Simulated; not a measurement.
# Rh_Be in Be3N2 (P6_3/mmc), charge +1, part 2 of 2

How does the lattice of Be3N2 (P6_3/mmc) respond to Rh_Be at charge +1, and which states lie at the filling edge? The model is a cell of 120 host atoms with 1 Be taken out and 1 Rh put in.

Plane-wave PAW DFT, PBEsol; relaxation and single points of a defect supercell at fixed charge in a uniform background.

So far: The structure; Relaxation, PBEsol.

## (3) Single point

Level of this step: plane-wave PAW DFT, PBEsol; single point of a charged defect supercell on the structure relaxed with PBEsol.

Defect states can disperse in a cell of this size, so the energy is taken again at a 2×2×2 shifted mesh, on the relaxed structure. This run also reports how far each state near the gap is spread, and the spin density at the nuclei.

The sampling is now a 2×2×2 shifted mesh.

The input, qp1_M4.point/input.yaml:

```yaml
crystal:
  checkpoint: "../qp1_M4.relax.run"
  host: checkpoint
total_charge: 1
basis:
  ecutwfc: 420
  xc_grid: 2
hamiltonian:
  xc: pbesol
kpoints:
  mp_grid: { grid: [2, 2, 2], shift: [0.5, 0.5, 0.5] }
magnetization:
  spin_polarized: true
  initial_magnetization: 4
  spin_locking: { lock_magnetization: hard }
scf:
  occupations: { method: fermi_dirac, width: 0.01 }
  max_iter: 80
output:
  forces: true
  eigenvalues: true
  charged_corrections:
    epsilon: [4.54, 4.54, 5.47]
    static_epsilon: [11.71, 11.71, 32.82]
    defect_position: [0.5, 0.5, 0.75]
  eigenstates: { localisation: true }
  populations: true
  efg: {}
checkpoint:
  read: "../qp1_M4.relax.run"
  write: "../qp1_M4.point.run"
  compress: false
  write_wavefunctions: false
  write_every: 100000
```

Started as:

```console
dft run input.yaml --threads 8 --pin off --max-ram 22609MiB --backend cpu --events-out ev --progress --plain --runs-dir out
```

Numbers of over 12 decimals in the logs are rounded to 6 here.

Output:

```text
[...]
crystal.checkpoint: the structure is that of <dir>, a `relax` run, at its step 7: its result, under pbesol at a charge of 1 e; 120 atoms read, 1 with a starting moment; crystal.structure_sha256 for this input is
Rh: output.efg is read without spin–orbit coupling, which moves field gradients at and beside such atoms by some per cent and up to a factor of two; PAW files take it under magnetization.noncollinear and magnetization.spin_orbit
[...]
Crystal: 120 atoms, lattice volume = 812.349 Å³
Basis set: ecut = 420 eV, 15933 PW (Γ), exchange–correlation on 144×144×144 points (8 copies of the dense FFT grid, shifted against one another)
Bands: 321, of which v1, the nominal top of the filled ones, is band 199 counted from 1 (198 counted from 0)
Symmetry: 1 space group operations
[...]
k-points: 4 of 8 (time reversal used)
[...]
Stability of the state it starts from, as read at its close in the collinear treatment: not read negative (Ritz values of 1 − χ₀K, real part plus size of imaginary part, from 1.2 to 2.0, by its mixing steps under no symmetry); [...]
Starting moments: Σ|m| = 4 μB on 1 of 120 sites; this step starts from the density that it was given
[...]
iter 1 solved again at ethr=2.25e-7 eV; its pass at ethr=3.10e-3 eV (dr2=8.94e-4 eV) is discarded
[...]
SCF iter   7: F=-31055.701876 eV  HF=-31055.701876 eV  |F-HF|=5.24e-10  |Δ(HF+E_count)|=   6.39e-9  Δρ=5.82e-7 (↑4.48e-7 ↓5.82e-7)  dr2=2.99e-9  dr2_m=8.06e-10  M=4.000 μB ∫|m|=4.043 μB  ethr=1.73e-11  ⟨swp⟩=3.0  Hψ=5514  notcnv=0
SCF 1 converged in 7 iterations: F = -31055.701876 eV  dr2 = 2.99e-9
[...]
SCF converged after 7 iterations
[...]
Magnetization: 4.0000 μB (201.0000 up, 197.0000 down)
Absolute magnetization: 4.0441 μB (∫|ρ↑−ρ↓|, with the PAW one-centre terms)
[...]
Per-site moments (μB) at R_I (Å): [(0.000100428, 0.684573), (6.446428944351032e-6, 0.681853), (3.0299436760939802e-5, 0.684040), [... 117 left out ...]
Free energy (F): -31055.701876 eV
[...]
Internal energy: -31055.701875 eV  (E = F + TS)
E sigma→0 (E₀):  -31055.701876 eV
Entropy (-TS):   -0.000000 eV (-0.000 meV/atom)
Fermi energy:    9.091205 (↑ 10.901956, ↓ 8.430454) eV
[...]
--- Forces (eV/Å), atoms counted from 1 ---
  atom   1  Be     0.00011300    -0.01112005    -0.00199465
  atom   2  Be     0.00152813    -0.00755002    -0.00107165
  [... 3 atoms left out ...]
  atom   6  Be     0.00389230     0.00155476    -0.00251129
  [... 2 atoms left out ...]
  atom   9  Be     0.00063322     0.00266231     0.00462557
  [... 20 atoms left out ...]
  atom  30  N      0.00239498     0.03595592    -0.00232269
  [... 64 atoms left out ...]
  atom  95  Be     0.00987342     0.00741190    -0.00309426
  [... 2 atoms left out ...]
  atom  98  Be     0.00897965     0.00740649     0.00400869
  [... 7 atoms left out ...]
  atom 106  Rh    -0.02720063    -0.05743786    -0.00636350
  [... 2 atoms left out ...]
  atom 109  N     -0.00697640     0.00439413     0.00013084
  [... 2 atoms left out ...]
  atom 112  N     -0.01214019     0.00673194    -0.00154030
  [... 5 atoms left out ...]
  atom 118  N      0.03803651     0.00665420    -0.00551605
  atom 119  N     -0.02570921     0.01206948    -0.00543215
  [... 1 atom left out ...]
  max |Σ_I F_I| component: 1.68e-5 eV/Å
--- PAW observables at the nuclei: V_zz in 10²¹ V/m², potentials from the cell's mean, atoms counted from 1 ---
  [... 10 lines on atoms farther from the defect left out ...]
  atom   6  Be V_zz =    +0.317509   η = 0.6893   by run symmetry: allowed
            electrostatic potential = -243.997572 V   contact ρ = 235.650755 e/Å³   contact ρ_s (e/Å³): all electrons -0.002722, valence -0.002160
  [... 4 lines on atoms farther from the defect left out ...]
  atom   9  Be V_zz =    +0.324503   η = 0.6965   by run symmetry: allowed
[...]
atom  30  N  V_zz =    -2.315726   η = 0.8100   by run symmetry: allowed
[...]
atom  95  Be V_zz =    +0.299752   η = 0.5769   by run symmetry: allowed
[...]
atom  98  Be V_zz =    +0.295799   η = 0.5527   by run symmetry: allowed
[...]
atom 106  Rh V_zz =   -18.076124   η = 0.8794   by run symmetry: allowed
[...]
atom 109  N  V_zz =    +1.170870   η = 0.8227   by run symmetry: allowed
[...]
atom 112  N  V_zz =    +1.170440   η = 0.8251   by run symmetry: allowed
[...]
atom 118  N  V_zz =    -4.045243   η = 0.9477   by run symmetry: allowed
[...]
atom 119  N  V_zz =    -2.520659   η = 0.4979   by run symmetry: allowed
[...]
F Makov-Payne    = n/a  (the rows are of the electrons' constant alone; dft place-levels tells what screens the charge)
[...]
--- Band table (eV; the first three rows and the last of 8) ---
[...]
[... further k-points left out ...]
--- Löwdin populations: 120 sites ---
  site symbol       q [e]    m [muB]
     0     Be      0.5182     0.0000
     1     Be      0.5194     0.0000
  [... 3 atoms left out ...]
     5     Be      0.5139     0.0014
  [... 2 atoms left out ...]
     8     Be      0.5138     0.0015
  [... 20 atoms left out ...]
    29      N      6.6264     0.3284
  [... 64 atoms left out ...]
    94     Be      0.5137     0.0017
  [... 2 atoms left out ...]
    97     Be      0.5138     0.0017
  [... 7 atoms left out ...]
   105     Rh     16.3458     1.9311
  [... 2 atoms left out ...]
   108      N      6.6627     0.2037
  [... 2 atoms left out ...]
   111      N      6.6630     0.2034
  [... 5 atoms left out ...]
   117      N      6.4776     0.5242
   118      N      6.6100     0.3469
  [... 1 atom left out ...]
  spilling = 0.046544 (of n_electrons = 398.000000)
```

Run time: 2.4 min. Hardware: 8 threads of Arm Neoverse V2, shared host; peak memory 8.9 GiB; 18 min of CPU time.

The column dr2 measures how far the density is from self-consistency, as an energy; F and HF (Harris–Foulkes) agree once it is small.

Under PBEsol at a 2×2×2 shifted mesh the largest force component on this structure is 0.06 eV/Å.

From eigenstates.tsv, first k-point; energies on the run's zero. The participation number counts the atoms that a state is spread over, of 120; bands count from 0.

```
spin  band  energy (eV)  occupation  participation  largest share on  share
down   191        7.622        1.00           51.1               N28   0.05
down   192        7.678        1.00           48.1               N87   0.06
down   193        7.685        1.00           51.7               N56   0.05
down   194        7.763        1.00           56.6              N120   0.05
down   195        7.973        1.00           52.9               N26   0.04
down   196        8.284        1.00            4.0             Rh106   0.48
down   197        8.575        0.00            4.1             Rh106   0.47
down   198       10.209        0.00            4.2             Rh106   0.45
down   199       10.335        0.00            4.1             Rh106   0.46
down   200       10.562        0.00            4.2             Rh106   0.46
down   201       12.631        0.00          108.2              Be16   0.02
  up   195        7.759        1.00           32.7             Rh106   0.12
  up   196        7.799        1.00           13.8             Rh106   0.24
  up   197        7.963        1.00           49.2               N26   0.04
  up   198        9.231        1.00            5.3             Rh106   0.38
  up   199        9.383        1.00            5.2             Rh106   0.38
  up   200        9.613        1.00            5.0             Rh106   0.39
  up   201       12.601        0.00          110.0              Be16   0.02
  up   202       12.649        0.00           84.9             Be107   0.02
  up   203       12.777        0.00           93.9              Be13   0.02
  up   204       13.234        0.00           76.1              Be48   0.04
  up   205       13.271        0.00           93.7              Be46   0.03
```

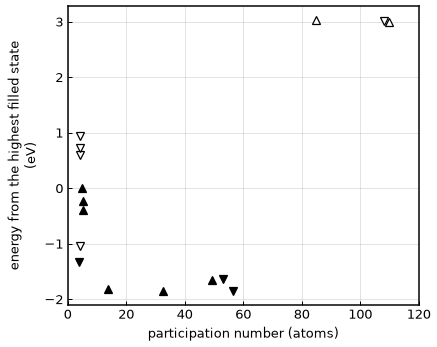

States next to the filling edge at the first k-point: energy against spread. Filled marks are occupied, open marks empty; triangles up and down are the spins.

Under PBEsol at the first k-point of a 2×2×2 shifted mesh, the highest filled state is spin up, spread over 5 of 120 atoms, and the lowest empty one, 1.04 eV below it, is spin down, spread over 4 of 120 atoms.

Löwdin populations of the atoms near the centre, and their excess over far atoms of the same element, which can also hold differences between inequivalent host sites (the log counts sites from 0):

| atom | distance from the centre (Å) | electrons | excess |
| --- | --- | --- | --- |
| Rh106 | 0.09 | 16.346 | - |
| N119 | 1.93 | 6.610 | -0.219 |
| N30 | 1.93 | 6.626 | -0.203 |
| N118 | 1.98 | 6.478 | -0.352 |
| Be98 | 2.43 | 0.514 | -0.004 |
| Be95 | 2.43 | 0.514 | -0.004 |
| Be6 | 2.43 | 0.514 | -0.004 |
| Be9 | 2.43 | 0.514 | -0.004 |

The largest moments in the atoms' spheres: Rh106 1.46, N118 0.28, N119 0.18, N30 0.17, N109 0.15, N112 0.15 μB.

Contact couplings A = (2/3) μ0 ge μB gN μN ρs / (2S h), for each element's most abundant magnetic isotope:

| atom | isotope | distance from the centre (Å) | contact spin density (e/Å³) | A (MHz) |
| --- | --- | --- | --- | --- |
| Rh106 | 103Rh | 0.09 | 3.32 | -17.4 |
| N112 | 14N | 2.44 | 0.887 | 10.6 |
| N109 | 14N | 2.44 | 0.886 | 10.6 |
| N30 | 14N | 1.93 | 0.156 | 1.9 |
| N119 | 14N | 1.93 | 0.136 | 1.6 |
| Be77 | 9Be | 2.94 | 0.0540 | -1.3 |
| Be18 | 9Be | 2.94 | 0.0528 | -1.2 |
| Be108 | 9Be | 2.93 | 0.0516 | -1.2 |
| Be17 | 9Be | 2.94 | 0.0515 | -1.2 |
| Be48 | 9Be | 2.97 | 0.0510 | -1.2 |

From the caveats of place-levels on the PBEsol run of this state at a 2×2×2 shifted mesh, each cut to its opening words:

- charge +1 (4 μB): its moments are held at its close (magnetization.spin_locking), by a field of 0.522 eV a Bohr magneton, and its energy and levels are of the state that this [...]

## (4) What came out

```
charge                                                                 : +1
total moment                                                           : 4.00 μB, locked in the input
energy over the lowest state of this charge, uncorrected               : 1.37 eV
energy gained in the first finished relaxation of this state as set up : 9.26 eV, from the randomly displaced start
largest displacement from the ideal sites                              : 0.34 Å
neighbours of Rh106                                                    : N 1.89, N 1.97, N 1.99, Be 2.40, Be 2.40, N 2.45, N 2.45, Be 2.45, Be 2.46, Be 2.47, Be 2.47 Å
correction by place-levels, image charge and alignment (PBEsol)        : 0.50 eV
move of Rh106 off its site                                             : 0.09 Å
highest filled state at the first k-point                              : spin up, spread over 5 of 120 atoms
lowest empty state at the first k-point                                : 1.04 eV below it, spin down, spread over 4 of 120 atoms
largest moment in an atom's sphere                                     : 1.46 μB on Rh106
largest contact hyperfine coupling                                     : -17.4 MHz (103Rh, Rh106)
```

In words: At charge +1 the cell relaxes by 9.26 eV from its start (a figure that depends in part on that start) in its first finished relaxation; after the last one (PBEsol) atoms stand up to 0.34 Å from the ideal sites; at the first k-point the highest filled state is spread over 5 of 120 atoms and the lowest empty one lies 1.04 eV below it. place-levels (PBEsol) holds charge +1 at 2 μB (lowest), 0 μB (0.20 eV over the lowest) and 4 μB (1.37 eV over the lowest), and puts (+2/+1) at 0.95 eV and (+1/0) at 1.46 eV above the valence top, with a gap of 3.25 eV. Another run of this charge, with another spin or start, lies 1.37 eV lower under PBEsol at a 2×2×2 shifted mesh, so this is not the ground state. The energy fell by 9.261 eV from the randomly displaced start; against the sites as typed, N118 ends farthest off, by 0.34 Å, once the mean shift is taken out. Limits: PBEsol makes the gap too small and tends to spread out bound carriers; spin–orbit coupling, which can matter with heavy atoms, is left out.

[Logs are printed without paths, hosts, clocks, repeated set-up lines and the standing remarks that a program may print on its own settings, such as how far it seeks lower states.]

[Hosts, paths, dates, database ids (printed as entryN), source tags and the programs' standing remarks are cut or masked in the printed files.]

[A defect's name tells the site on which it was built; relaxed atoms can leave that site.]

[For some hosts the program warned that the k-mesh of the response run may be too coarse for force constants and the static dielectric constant; such warnings are not shown here.]
